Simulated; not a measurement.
## NbN2H3Cl2: single-point calculation

System: NbN2H3Cl2, SMILES [NH]=[Nb]([NH2])([Cl])[Cl].
Method: RKS LC-wPBE/def2-mTZVPP.

The geometry comes from this level: PBE0-D4/def2-TZVP. Figures and captions count atoms from 1; the log counts them from 0 in places.

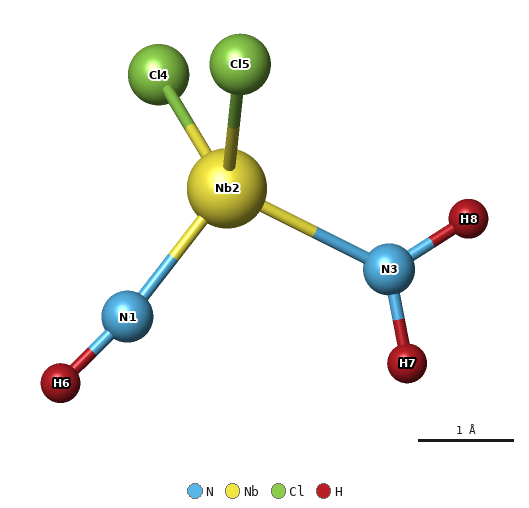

**Figure 1.** The structure as given in the input (ball-and-stick view, seen at a tilt; atoms are numbered from 1 in the order of the input). Sticks mark near contacts. Bond lengths as drawn: Cl–Nb 2.31 Å, H–N 1.01 Å and N–Nb 1.73 to 1.94 Å.

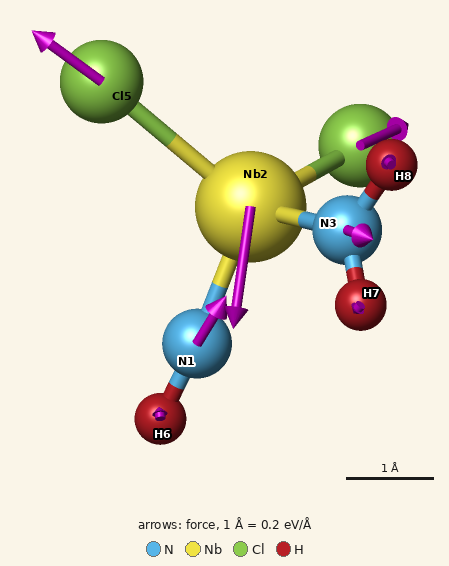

**Figure 2.** Forces on the atoms as pink arrows (ball-and-stick view, seen at a tilt; atoms are numbered from 1 in the order of the input). The largest act on Nb2 (0.29 eV/Å); Cl4, Cl5 (0.21 eV/Å); N1 (0.14 eV/Å); N3 (0.11 eV/Å). The geometry is not a stationary point of this energy.

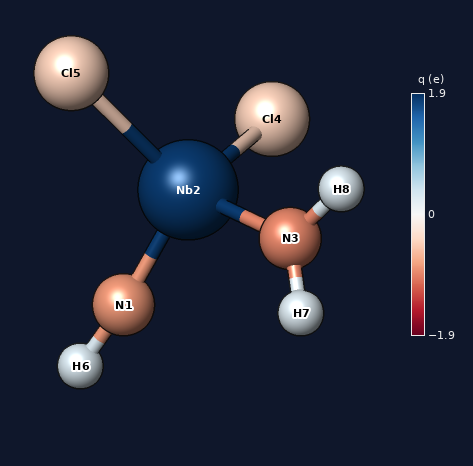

**Figure 3.** Mulliken charges, as the colour of each atom (ball-and-stick view, seen at a tilt; atoms are numbered from 1 in the order of the input). By element: N −0.91 to −0.82, Nb +1.82, Cl −0.44 and H +0.25 to +0.27 e.

The input that produced these results follows, with the program's output.

## Input
```yaml
crystal:
  periodic: [false, false, false]
  atoms:
    - {symbol: N, position_ang: [-0.858634, 1.141572, 0.844076]}
    - {symbol: Nb, position_ang: [-0.182948, 0.282343, -0.498303]}
    - {symbol: N, position_ang: [0.824329, -1.136288, 0.365515]}
    - {symbol: Cl, position_ang: [-1.869310, -0.602669, -1.805585]}
    - {symbol: Cl, position_ang: [1.228726, 1.663392, -1.696575]}
    - {symbol: H, position_ang: [-1.306305, 1.720218, 1.539979]}
    - {symbol: H, position_ang: [0.909387, -1.300341, 1.356610]}
    - {symbol: H, position_ang: [1.346856, -1.825227, -0.161617]}
basis:
  gaussian: {orbitals: def2-mTZVPP}
hamiltonian: {xc: {name: LC-wPBE}}
output: {forces: true}
```

Command:
```bash
dft run in.yaml --threads 4 --pin off --events-out ev --progress --plain --max-ram 10444MiB
```

## The program's output
```
Functional definition: LC-wPBE
  name "LC-wPBE"
  cite "Vydrov & Scuseria, J. Chem. Phys. 125, 234109 (2006) doi:10.1063/1.2409292"
  cite "Heyd & Scuseria, J. Chem. Phys. 120, 7274 (2004) doi:10.1063/1.1668634"
  cite "Ernzerhof & Perdew, J. Chem. Phys. 109, 3313 (1998) doi:10.1063/1.476928"
  cite "Perdew, Burke & Ernzerhof, Phys. Rev. Lett. 77, 3865 (1996) doi:10.1103/PhysRevLett.77.3865"
  parent pbe
  parameter omega = 0.4/bohr
  exchange = pbe_x_sr(omega) + exact_x_lr(omega)
  correlation = pbe_c
1311 factors; their error is unknown
498 factors; integrals over basis functions are off by at most 1.7e-5 eV
mean field evaluation 1: about -29610.8228 eV, gradient 8.0e1 eV
mean field evaluation 2: about -29570.9545 eV, gradient 1.7e2 eV
mean field evaluation 4: about -29622.7734 eV, gradient 7.5e0 eV
mean field evaluation 8: about -29622.8897 eV, gradient 2.5e-1 eV
mean field evaluation 16: about -29622.8779 eV, gradient 1.8e-4 eV
mean field -29622.87785118 eV, -1088.6206819231 hartree, gradient 6.5e-5 eV, S^2 0.000000; 0 other end points of the search recorded, 0 dependent functions left out
the calculation of the forces begins
reference -29622.87785119 eV, -1088.6206819234 hartree; 32, 32 occupied and 118, 118 virtual orbitals, 1311 factors
Total energy: -29622.87785119 eV, -1088.6206819234 hartree
Atom 0 at    -0.858634     1.141572     0.844076 Å, force     0.069879    -0.091706    -0.081489 eV/Å
Atom 1 at    -0.182948     0.282343    -0.498303 Å, force    -0.056174     0.063392     0.276545 eV/Å
Atom 2 at     0.824329    -1.136288     0.365515 Å, force     0.053742    -0.076175     0.054833 eV/Å
Atom 3 at    -1.869310    -0.602669    -1.805585 Å, force    -0.159405    -0.075340    -0.106867 eV/Å
Atom 4 at     1.228726     1.663392    -1.696575 Å, force     0.124884     0.132602    -0.096994 eV/Å
Atom 5 at    -1.306305     1.720218     1.539979 Å, force    -0.001044     0.002892    -0.031235 eV/Å
Atom 6 at     0.909387    -1.300341     1.356610 Å, force    -0.016773     0.022430     0.012350 eV/Å
Atom 7 at     1.346856    -1.825227    -0.161617 Å, force    -0.015110     0.021904    -0.027144 eV/Å
Dipole moment:     0.190507    -0.289153     0.597862 e Å
```

## Key numbers

```csv
quantity,value
outcome,converged
total energy,−29622.8779 eV
SCF solution under orbital rotations,stable
largest force (length of the vector),0.289 eV/Å
dipole moment,3.32 D
hardware,"4 threads of Arm Neoverse V2, 23 GiB of memory available, shared host"
wall time,2 s (CPU time 7.2 s)
peak memory,0.29 GiB
```
